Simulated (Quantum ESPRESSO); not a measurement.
# SrCl₂: phonon dispersion

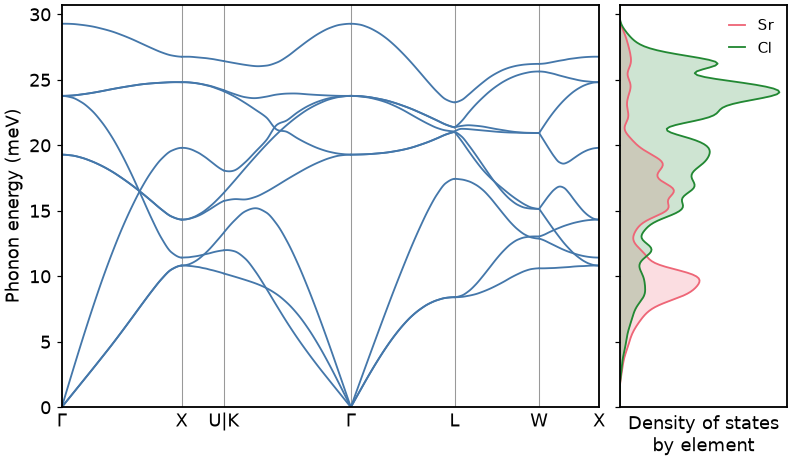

SrCl₂, cubic, space group Fm3̄m (No. 225); a = 6.799 Å. The phonons were computed with LDA in Quantum ESPRESSO by density-functional perturbation theory on 3 × 3 × 3 wavevectors (a plane-wave cutoff of 544 eV and 6 × 6 × 6 k-points), at the computed lattice constants. The density of states beside it is slightly smoothed.

The primitive cell holds three atoms, which makes nine branches: three acoustic ones and six optical ones. In the lowest 30 % of the frequency range Sr has 66 % of the density of states, in the highest quarter Cl has 90 %. The slopes of the acoustic branches next to Γ give speeds of sound towards X of 1.9 km/s for the two transverse waves and 5.0 km/s for the longitudinal one. Along Γ–X, for example, the two lowest branches coincide: they are the transverse acoustic pair, which reaches 10.8 meV at X. With these modes the heat capacity at 300 K is 96 % of the Dulong–Petit value.

Measured cost of this study's runs, whether or not they are used above (LDA, SrCl2, 3 atoms, k-mesh 6×6×6, cutoff 40 Ry), on shared hosts:

| program | run | q-mesh | hardware | wall time |
| --- | --- | --- | --- | --- |
| Quantum ESPRESSO's pw.x | SCF | – | 4 MPI ranks of Arm Neoverse V2 | 5.3 s |
| Quantum ESPRESSO's ph.x | phonons by linear response | 3×3×3 | 4 MPI ranks of Arm Neoverse V2 | 16 min |
| Quantum ESPRESSO's matdyn.x | phonon dispersion | 3×3×3 | 1 thread of Arm Neoverse V2 | 0.54 s |

Each time is that of one step. Some steps read the files of earlier runs, which need not all be listed here.

[This study's Quantum ESPRESSO runs used version 7.5.]
